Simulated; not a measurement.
# CH₅GeSe radical: one molecule under many settings

How do the results and run time of CH₅GeSe radical respond when the settings are drawn wide?

Program: an electronic-structure code, Gaussian basis. Level of theory: the settings change from run to run. These are calculated values, not measurements.

## Step 1: The geometry

The geometry comes from an earlier relaxation with PBE0-D4 in a triple-zeta def2 set; it is a stationary point, not always the lowest conformer.

8 atoms, charge 0, spin multiplicity 2.

Atoms are counted from 1 here; the program's logs count them from 0.

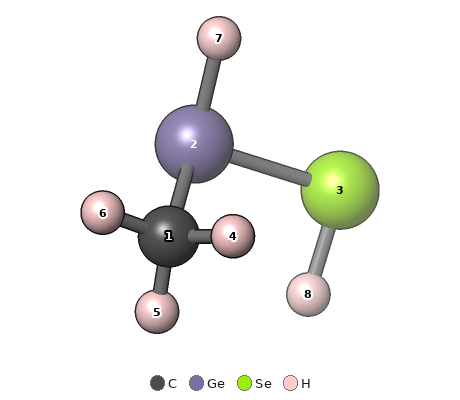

The geometry (carbon dark grey, germanium purple, selenium green, hydrogen pink); atoms are numbered from 1 in the order of the file.

Geometry (Å):

```
C    -0.7706    0.5907   -0.5920
Ge    0.8928   -0.4524   -0.4684
Se    1.2182   -1.2371    1.7352
H    -0.7195    1.4263    0.1085
H    -1.6273   -0.0358   -0.3453
H    -0.8866    0.9730   -1.6071
H     2.1309    0.4527   -0.7123
H    -0.1459   -1.7746    1.8256
```

## Step 2: BHLYP/def2-SVPD

This run has charge -1, multiplicity 1, D3(BJ) dispersion.

Contents of in.yaml:

```yaml
crystal:
  periodic: [false, false, false]
  atoms:
    - {symbol: C, position_ang: [-0.770571, 0.590676, -0.592002]}
    - {symbol: Ge, position_ang: [0.892844, -0.452405, -0.468397]}
    - {symbol: Se, position_ang: [1.218245, -1.237078, 1.735170]}
    - {symbol: H, position_ang: [-0.719451, 1.426328, 0.108492]}
    - {symbol: H, position_ang: [-1.627276, -0.035772, -0.345309]}
    - {symbol: H, position_ang: [-0.886646, 0.972986, -1.607057]}
    - {symbol: H, position_ang: [2.130867, 0.452727, -0.712256]}
    - {symbol: H, position_ang: [-0.145913, -1.774561, 1.825558]}
basis:
  gaussian: {orbitals: def2-SVPD}
total_charge: -1
hamiltonian: {xc: {name: BHLYP}, dispersion: d3bj}
output: {forces: true}
```

On the command line:

```console
dft run in.yaml --threads 4 --pin off --events-out ev --progress --plain --max-ram 10444MiB
```

What it wrote:

```text
Functional definition: BHLYP
  name "BHLYP"
  cite "Becke, J. Chem. Phys. 98, 1372 (1993) doi:10.1063/1.464304"
  cite "Becke, Phys. Rev. A 38, 3098 (1988) doi:10.1103/PhysRevA.38.3098"
  cite "Lee, Yang & Parr, Phys. Rev. B 37, 785 (1988) doi:10.1103/PhysRevB.37.785"
  parameter a = 0.5
  exchange = (1 - a)*b88_x + a*exact_x
  correlation = lyp_c
1354 factors; integrals over basis functions are off by at most 1.3e-3 eV
mean field evaluation 1: about -122968.3928 eV, gradient 2.4e1 eV
mean field evaluation 2: about -122968.8987 eV, gradient 2.0e1 eV
mean field evaluation 4: about -122969.7227 eV, gradient 7.5e-1 eV
mean field evaluation 8: about -122969.7568 eV, gradient 7.7e-2 eV
mean field evaluation 16: about -122969.7568 eV, gradient 2.3e-4 eV
mean field -122969.75681750 eV, -4519.0552111482 hartree, gradient 2.6e-5 eV, S^2 0.000000; 0 other end points of the search recorded, 0 dependent functions left out
the calculation of the forces begins
reference -122969.75699825 eV, -4519.0552177906 hartree; 39, 39 occupied and 100, 100 virtual orbitals, 1354 factors
Total energy: -122970.03576066 eV, -4519.0654621202 hartree
Atom 0 at    -0.770571     0.590676    -0.592002 Å, force     0.088587     1.083379     0.874688 eV/Å
Atom 1 at     0.892844    -0.452405    -0.468397 Å, force     0.077259    -2.276518    -3.124221 eV/Å
Atom 2 at     1.218245    -1.237078     1.735170 Å, force    -0.056125     0.152810     1.777226 eV/Å
Atom 3 at    -0.719451     1.426328     0.108492 Å, force    -0.491160     0.346510     0.022984 eV/Å
Atom 4 at    -1.627276    -0.035772    -0.345309 Å, force     0.025511    -0.088758     0.002035 eV/Å
Atom 5 at    -0.886646     0.972986    -1.607057 Å, force     0.045365    -0.016734    -0.083172 eV/Å
Atom 6 at     2.130867     0.452727    -0.712256 Å, force     0.089058     0.862893     0.589331 eV/Å
Atom 7 at    -0.145913    -1.774561     1.825558 Å, force     0.221504    -0.063583    -0.058871 eV/Å
Dipole moment:    -0.200579     0.129415     0.374737 e Å
```

Wall time 2.8 s (4 threads of Arm Neoverse V1, shared host); peak memory 0.35 GiB.

Largest force 3.866 eV/Å.

## Step 3: BLYP/pcseg-2

Options: atoms shaken by 0.15 Å, D3(BJ) with three-body dispersion, the search for lower states set to full.

Contents of in.yaml:

```yaml
crystal:
  periodic: [false, false, false]
  atoms:
    - {symbol: C, position_ang: [-0.943613, 0.529667, -0.799034]}
    - {symbol: Ge, position_ang: [1.085373, -0.222326, -0.299981]}
    - {symbol: Se, position_ang: [1.291707, -1.116803, 1.869183]}
    - {symbol: H, position_ang: [-0.616412, 1.361492, 0.423281]}
    - {symbol: H, position_ang: [-1.367851, -0.163521, -0.419906]}
    - {symbol: H, position_ang: [-0.722820, 0.978929, -1.648717]}
    - {symbol: H, position_ang: [2.291782, 0.410724, -0.590953]}
    - {symbol: H, position_ang: [0.050096, -1.619438, 1.770397]}
basis:
  gaussian: {orbitals: pcseg-2}
magnetization: {spin_polarized: true, initial_magnetization: 1}
hamiltonian: {xc: {name: BLYP}, dispersion: d3bjatm}
scf: {lower_state_search: full}
output: {forces: true}
```

Launched as before.

What it wrote:

```text
Functional definition: BLYP
  name "BLYP"
  cite "Becke, Phys. Rev. A 38, 3098 (1988) doi:10.1103/PhysRevA.38.3098"
  cite "Lee, Yang & Parr, Phys. Rev. B 37, 785 (1988) doi:10.1103/PhysRevB.37.785"
  parameter beta = 0.0042
  parameter a = 0.04918
  parameter b = 0.132
  parameter c = 0.2533
  parameter d = 0.349
  exchange = b88_x(beta = beta)
  correlation = lyp_c(a = a, b = b, c = c, d = d)
1162 factors; their error is unknown
mean field evaluation 1: about -122970.4429 eV, gradient 5.9e1 eV
mean field evaluation 2: about -122898.8172 eV, gradient 9.3e1 eV
mean field evaluation 4: about -122986.2992 eV, gradient 1.4e1 eV
mean field evaluation 8: about -122987.4293 eV, gradient 1.3e-1 eV
mean field evaluation 16: about -122987.3777 eV, gradient 5.2e-3 eV
mean field evaluation 32: about -122960.0232 eV, gradient 2.8e1 eV
mean field evaluation 64: about -122987.2618 eV, gradient 5.1e0 eV
mean field evaluation 96: about -122987.4260 eV, gradient 7.1e-1 eV
mean field -122987.37767107 eV, -4519.7027655731 hartree, gradient 3.8e-5 eV, S^2 0.751830; 4 other end points of the search recorded, 0 dependent functions left out
the calculation of the forces begins
reference -122987.37803098 eV, -4519.7027787995 hartree; 39, 38 occupied and 147, 148 virtual orbitals, 1162 factors
Total energy: -122987.80501634 eV, -4519.7184702220 hartree
Atom 0 at    -0.943613     0.529667    -0.799034 Å, force     8.327220     8.687170     4.158371 eV/Å
Atom 1 at     1.085373    -0.222326    -0.299981 Å, force    -3.688679    -2.544191    -0.695995 eV/Å
Atom 2 at     1.291707    -1.116803     1.869183 Å, force     3.595123     1.557667     0.858893 eV/Å
Atom 3 at    -0.616412     1.361492     0.423281 Å, force    -1.341709    -1.618834    -3.442136 eV/Å
Atom 4 at    -1.367851    -0.163521    -0.419906 Å, force    -6.137947    -8.621953     3.666891 eV/Å
Atom 5 at    -0.722820     0.978929    -1.648717 Å, force    -0.019335     1.897005    -3.818538 eV/Å
Atom 6 at     2.291782     0.410724    -0.590953 Å, force     2.914629     2.219262    -0.548191 eV/Å
Atom 7 at     0.050096    -1.619438     1.770397 Å, force    -3.649302    -1.576126    -0.179295 eV/Å
Dipole moment:    -0.154521     0.107001    -0.182543 e Å
```

Wall time 9 s (4 threads of Arm Neoverse V1, shared host); peak memory 0.51 GiB.

Largest force 12.732 eV/Å, dipole 1.26 D, ⟨S²⟩ 0.752.

## Step 4: B2PLYP/def2-SVP

Options: finite nuclei.

Contents of in.yaml:

```yaml
crystal:
  periodic: [false, false, false]
  atoms:
    - {symbol: C, position_ang: [-0.770571, 0.590676, -0.592002]}
    - {symbol: Ge, position_ang: [0.892844, -0.452405, -0.468397]}
    - {symbol: Se, position_ang: [1.218245, -1.237078, 1.735170]}
    - {symbol: H, position_ang: [-0.719451, 1.426328, 0.108492]}
    - {symbol: H, position_ang: [-1.627276, -0.035772, -0.345309]}
    - {symbol: H, position_ang: [-0.886646, 0.972986, -1.607057]}
    - {symbol: H, position_ang: [2.130867, 0.452727, -0.712256]}
    - {symbol: H, position_ang: [-0.145913, -1.774561, 1.825558]}
basis:
  gaussian: {orbitals: def2-SVP, nuclear_model: gaussian}
magnetization: {spin_polarized: true, initial_magnetization: 1}
hamiltonian: {xc: {name: B2PLYP}}
output: {forces: true}
```

Launched as before.

What it wrote:

```text
Functional definition: B2PLYP
  name "B2PLYP"
  cite "Grimme, J. Chem. Phys. 124, 034108 (2006) doi:10.1063/1.2148954"
  cite "Becke, Phys. Rev. A 38, 3098 (1988) doi:10.1103/PhysRevA.38.3098"
  cite "Lee, Yang & Parr, Phys. Rev. B 37, 785 (1988) doi:10.1103/PhysRevB.37.785"
  parameter a = 0.53
  parameter c = 0.27
  exchange = (1 - a)*b88_x + a*exact_x
  correlation = (1 - c)*lyp_c + c*(mp2_os + mp2_ss)
1027 factors; integrals over basis functions are off by at most 1.3e-3 eV
mean field evaluation 1: about -122939.2393 eV, gradient 2.4e1 eV
mean field evaluation 2: about -122939.2488 eV, gradient 2.4e1 eV
mean field evaluation 4: about -122942.0621 eV, gradient 1.4e0 eV
mean field evaluation 8: about -122942.0847 eV, gradient 9.0e-2 eV
mean field evaluation 16: about -122942.0849 eV, gradient 2.2e-4 eV
mean field -122942.08494654 eV, -4518.0382886471 hartree, gradient 6.9e-6 eV, S^2 0.753933; 0 other end points of the search recorded, 0 dependent functions left out
19 core orbitals not correlated: weight in the atoms' cores, before any rotation towards them, 1.000 or more for the frozen orbitals, at most 0.000 for the correlated occupied ones
reference -122942.08509440 eV, -4518.0382940810 hartree; 20, 19 occupied and 64, 65 virtual orbitals, 1027 factors
second order -19.73793020 eV of doubles, -0.00000000 eV of singles
the calculation of the forces begins
Total energy: -122947.41433556 eV, -4518.2341400812 hartree
Atom 0 at    -0.770571     0.590676    -0.592002 Å, force     0.136765    -0.047223     0.000090 eV/Å
Atom 1 at     0.892844    -0.452405    -0.468397 Å, force     0.155085    -0.020369    -0.155180 eV/Å
Atom 2 at     1.218245    -1.237078     1.735170 Å, force     0.016574    -0.066890     0.170764 eV/Å
Atom 3 at    -0.719451     1.426328     0.108492 Å, force    -0.003553     0.213364     0.167559 eV/Å
Atom 4 at    -1.627276    -0.035772    -0.345309 Å, force    -0.230167    -0.154396     0.058027 eV/Å
Atom 5 at    -0.886646     0.972986    -1.607057 Å, force    -0.042945     0.101081    -0.252112 eV/Å
Atom 6 at     2.130867     0.452727    -0.712256 Å, force    -0.044065    -0.017063     0.000319 eV/Å
Atom 7 at    -0.145913    -1.774561     1.825558 Å, force     0.012306    -0.008504     0.010533 eV/Å
Dipole moment:    -0.291299     0.113041    -0.157690 e Å
```

Wall time 7 s (4 threads of Arm Neoverse V1, shared host); peak memory 0.37 GiB.

Largest force 0.283 eV/Å, dipole 1.68 D, ⟨S²⟩ 0.754.

## Step 5: r2SCAN0/STO-3G

This run has restricted open-shell orbitals, density fitting with cc-pVTZ-jkfit.

Edit in.yaml of step 4 so:

```diff
@@ -12,5 +12,4 @@
 basis:
-  gaussian: {orbitals: def2-SVP, nuclear_model: gaussian}
-magnetization: {spin_polarized: true, initial_magnetization: 1}
-hamiltonian: {xc: {name: B2PLYP}}
-output: {forces: true}
+  gaussian: {orbitals: STO-3G, fitting: {mean_field: cc-pVTZ-jkfit}}
+magnetization: {spin_polarized: false, initial_magnetization: 1}
+hamiltonian: {xc: {name: r2SCAN0}}
```

Same command.

What it wrote:

```text
Functional definition: r2SCAN0
  name "r2SCAN0"
  cite "Bursch, Neugebauer, Ehlert & Grimme, J. Chem. Phys. 156, 134105 (2022) doi:10.1063/5.0086040"
  cite "Furness, Kaplan, Ning, Perdew & Sun, J. Phys. Chem. Lett. 11, 8208 (2020) doi:10.1021/acs.jpclett.0c02405"
  cite "Furness, Kaplan, Ning, Perdew & Sun, J. Phys. Chem. Lett. 11, 9248 (2020) doi:10.1021/acs.jpclett.0c03077"
  parent r2scan
  parameter a = 0.25
  parameter k0 = 0.174
  parameter k1 = 0.065
  parameter a1 = 4.9479
  exchange = (1 - a)*r2scan_x(k0 = k0, k1 = k1, a1 = a1) + a*exact_x
  correlation = r2scan_c
643 factors; integrals over basis functions are off by at most 1.8e-2 eV
mean field evaluation 1: about -121597.7011 eV, gradient 2.9e1 eV
mean field evaluation 2: about -121597.6920 eV, gradient 2.9e1 eV
mean field evaluation 4: about -121601.6289 eV, gradient 9.7e0 eV
mean field evaluation 8: about -121602.2696 eV, gradient 2.4e-1 eV
mean field evaluation 16: about -121602.2701 eV, gradient 1.6e-5 eV
mean field -121602.27011946 eV, -4468.8010019110 hartree, gradient 1.6e-5 eV, S^2 0.750000; 1 other end points of the search recorded, 0 dependent functions left out
reference -121602.27012447 eV, -4468.8010020950 hartree; 39, 38 occupied and 7, 8 virtual orbitals, 643 factors
Total energy: -121602.27012447 eV, -4468.8010020950 hartree
```

It took 2.1 s on 4 threads of Arm Neoverse V1, shared host.

(Continued in part 2 of 2.)
